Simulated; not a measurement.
# EuSi3Rh: parallel and opposed starts, part 2 of 2

Aim: find out whether EuSi3Rh carries moments, and which collinear order costs least.

Plane-wave spin-polarised DFT; first run at PBEsol with U = 6 eV on Eu f; each input names its own settings.

So far, largest site moment (μB): step 2 (start 1: ferro +) 6.83; step 3 (run 2 (antiferro q=(0,0,1/2) +−)) 6.84.

### Step 4. Start 3: antiferro q=(1/2,1/2,1/2) +−

Level of this step: PBEsol with U = 6 eV on Eu f; plane-wave spin-polarised DFT, collinear, default PAW files, self-consistent single point.

The density is converged from the given moments; the state reached depends on that start.

The cell is doubled to 10 atoms to hold this order.

This run holds the same structure in another cell (a 5.770 → 11.540 Å, b 5.770 → 9.885 Å, c 11.540 → 4.211 Å, α 137.2 → 90.0°, β 137.2 → 68.6°, γ 62.1 → 31.1°).

input.yaml reads:

```yaml
crystal:
  lattice:
    - [-4.21082558, 4.21082558, 9.88495708]
    - [0.0, 0.0, 9.88495708]
    - [0.0, 4.21082558, 0.0]
  atoms:
    - { symbol: Eu, position: [0.0, 0.00259522, 0.0], spin: 7.0 }
    - { symbol: Eu, position: [0.5, 0.00259522, 0.0], spin: -7.0 }
    - { symbol: Si, position: [0.0, 0.41406473, 0.0] }
    - { symbol: Si, position: [0.5, 0.41406473, 0.0] }
    - { symbol: Si, position: [0.5, 0.76334815, 0.5] }
    - { symbol: Si, position: [0.0, 0.76334815, 0.5] }
    - { symbol: Si, position: [0.0, 0.26334815, 0.5] }
    - { symbol: Si, position: [0.5, 0.26334815, 0.5] }
    - { symbol: Rh, position: [0.0, 0.65464475, 0.0] }
    - { symbol: Rh, position: [0.5, 0.65464475, 0.0] }
magnetization:
  spin_polarized: true
kpoints:
  mp_grid: { grid: [6, 12, 12] }
hamiltonian:
  xc: pbesol
  hubbard:
    sites: [{ species: Eu, l: f, u_eff: 6.0 }]
    projectors: ortho-atomic
scf:
  occupations: { method: fermi_dirac, width: 0.05 }
  lower_state_search: "off"
checkpoint:
  write: ground.run
  compress: false
  write_wavefunctions: false
  write_every: 100000
```

On the command line:

```console
$ dft run input.yaml --threads 4 --pin off --max-ram 15360MiB --backend cpu --events-out ev --progress --plain --runs-dir out
```

Numbers of over 12 decimals in the logs are rounded to 6 here.

Log:

```text
[...]
Free energy (F): -33742.120914 eV
[...]
Internal energy: -33742.094343 eV  (E = F + TS)
E sigma→0 (E₀):  -33742.107628 eV
Entropy (-TS):   -0.026571 eV (-2.657 meV/atom)
Fermi energy:    12.622357 eV
[...]
Occupation matrices written to <dir>
[key lines of the parts left out:]
SCF converged after 18 iterations
Magnetization: 0.0000 μB (46.0000 up, 46.0000 down)
```

Elapsed: 76 s, on 4 threads of Arm Neoverse V1, shared host; peak memory 1.8 GiB.

Site moment by atom:

```
atom  site moment (μB)
 Eu1              6.84
 Eu2             -6.84
 Si3              0.00
 Si4              0.00
 Si5              0.01
 Si6             -0.01
 Si7              0.01
 Si8             -0.01
 Rh9              0.00
Rh10              0.00
```

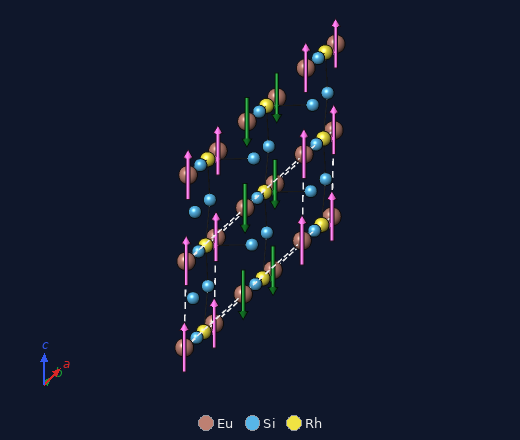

Site moment as arrows, the longest 6.84 μB. Up and down stand for the sign. Arrows give size and sign along the axis of quantisation, drawn up and down the page. The two directions have two colours. 1×1×2 cells are drawn. Some periodic images of atoms are drawn too.

The run ends antiferromagnetic, with moments up to 6.84 μB, 0.831 meV an atom below the first run in free energy.

### Step 5. Start 4: antiferro q=(0,1/2,0) +−

This order needs a doubled cell of 10 atoms.

This run holds the same structure in another cell (a 11.540 → 5.770 Å, b 9.885 → 11.540 Å, c 4.211 → 5.770 Å, α 90.0 → 137.2°, β 68.6 → 137.2°, γ 31.1 → 62.1°).

input.yaml, the sections that differ from step 4:

```yaml
crystal:
  lattice:
    - [-2.10541279, 2.10541279, 4.94247854]
    - [4.21082558, -4.21082558, 9.88495708]
    - [2.10541279, 2.10541279, -4.94247854]
  atoms:
    - { symbol: Eu, position: [0.00259522, 0.00129761, 0.0], spin: 7.0 }
    - { symbol: Eu, position: [0.00259522, 0.50129761, 0.0], spin: -7.0 }
    - { symbol: Si, position: [0.41406473, 0.207032365, 0.0] }
    - { symbol: Si, position: [0.41406473, 0.707032365, 0.0] }
    - { symbol: Si, position: [0.26334815, 0.381674075, 0.5] }
    - { symbol: Si, position: [0.26334815, 0.881674075, 0.5] }
    - { symbol: Si, position: [0.76334815, 0.131674075, 0.5] }
    - { symbol: Si, position: [0.76334815, 0.631674075, 0.5] }
    - { symbol: Rh, position: [0.65464475, 0.327322375, 0.0] }
    - { symbol: Rh, position: [0.65464475, 0.827322375, 0.0] }
kpoints:
  mp_grid: { grid: [12, 6, 12] }
# magnetization, hamiltonian, scf, checkpoint: as in step 4
```

Log:

```text
[...]
Crystal: 10 atoms, lattice volume = 175.271 Å³
Basis set: ecut = 420 eV, 3389 PW (Γ)
Bands: 64, of which v1, the nominal top of the filled ones, is band 46 counted from 1 (45 counted from 0)
Symmetry: 2 space group operations
[...]
k-points: 242 of 864 (time reversal used)
[...]
Starting moments: Σ|m| = 14 μB on 2 of 10 sites
[...]
Free energy (F): -33742.112899 eV
[...]
Internal energy: -33742.085022 eV  (E = F + TS)
E sigma→0 (E₀):  -33742.098960 eV
Entropy (-TS):   -0.027877 eV (-2.788 meV/atom)
Fermi energy:    12.629451 eV
[...]
Occupation matrices written to <dir>
[key lines of the parts left out:]
SCF converged after 18 iterations
Magnetization: 0.0000 μB (46.0000 up, 46.0000 down)
```

Run time: 2.8 min. Hardware: 4 threads; peak memory 3.8 GiB; 11 min of CPU time.

The run ends antiferromagnetic, with moments up to 6.84 μB.

### Step 6. Energies of the orders

Lowest of the starts tried; no proof of the ground state. The states reached:

```csv
typed order,final state,order kept,energy over the lowest (meV an atom),energy (meV a magnetic atom),largest moment (μB),net moment (μB a cell),atoms
"antiferro q=(1/2,1/2,1/2) +-",antiferromagnetic,yes,0,0,6.836,0,10
"antiferro q=(0,0,1/2) +-",antiferromagnetic,yes,0.682,3.412,6.84,0,10
"antiferro q=(0,1/2,0) +-",antiferromagnetic,yes,0.802,4.008,6.836,0,10
ferro +,ferromagnetic,yes,0.831,4.154,6.831,6.925,5
```

### Step 7. Do the couplings give these energies?

Couplings from a run on the lowest state (constrained moments), the nearest shells, then any above a tenth of the largest J:

| pair | distance (Å) | mean J (meV) | range within the shell (meV) |
| --- | --- | --- | --- |
| Eu–Eu | 4.21 | 0.175 | 0 |
| Eu–Eu | 5.77 | -0.0797 | 0 |
| Eu–Eu | 5.96 | 0.0877 | 0 |
| Eu–Eu | 8.29 | -0.107 | 0 |
| Eu–Eu | 8.42 | 0.0263 | 0 |
| Eu–Eu | 9.42 | -0.0239 | 0 |
| Eu–Eu | 9.88 | 0.170 | 0 |
| Eu–Eu | 10.21 | -0.0229 | 0 |
| Eu–Eu | 10.74 | 0.0262 | 0 |

With E = −Σ J e·e over ordered pairs, summed pair by pair out to 11.82 Å, the orders cost (meV a magnetic atom):

```
                 typed order  self-consistent  from the couplings
antiferro q=(1/2,1/2,1/2) +-              0.0                 0.0
    antiferro q=(0,0,1/2) +-              3.4                 3.9
    antiferro q=(0,1/2,0) +-              4.0                 4.6
                     ferro +              4.2                 5.0
```

### Step 8. Summary of results

```yaml
lowest_state_found: antiferromagnetic (typed antiferro q=(1/2,1/2,1/2) +−)
largest_site_moment_in_that_state: 6.84 μB
net_moment_a_cell_in_that_state: 0 μB
next_state: antiferromagnetic, 3.41 meV a magnetic atom higher
```

**Reading.** Of the runs that finished, the antiferromagnetic state from the start «antiferro q=(1/2,1/2,1/2) +−» lies lowest, with moments up to 6.84 μB, 3.4 meV a magnetic atom below the next, another antiferromagnetic state. The moments on Eu change by no more than 1 % between the orders, so they keep their size. The couplings rank the orders as the self-consistent runs do; the largest miss is 0.826 meV, on an order at 4.15 meV.

**Limits.** Only free energies at a smearing of 0.05 eV are compared; with states at the Fermi level the differences shift at zero width. Only 4 distinct end states were reached, which is no proof of the ground state: further patterns and wavevectors are not in the ranking. The cell is a computed entry of a database, at its computed volume; whether it is the phase that this substance takes at low temperature was not checked, so the results belong to this structure alone. The program's own search for lower states was off in the run that this rests on. The 4f shell is half filled, so it carries no orbital moment to first order.

[Logs and program files are shortened in this print: banners, set-up blocks, solver, clock and traceback lines can be left out without a mark of their own.]

[Logs are printed without paths, hosts, clocks, repeated set-up lines and the standing remarks that a program may print on its own settings, such as how far it seeks lower states.]

[Hosts, paths, dates, database ids (printed as entryN), source tags and the programs' standing remarks are cut or masked in the printed files.]

[Where a cell is said to come from a database of computed structures, the database is the Materials Project.]
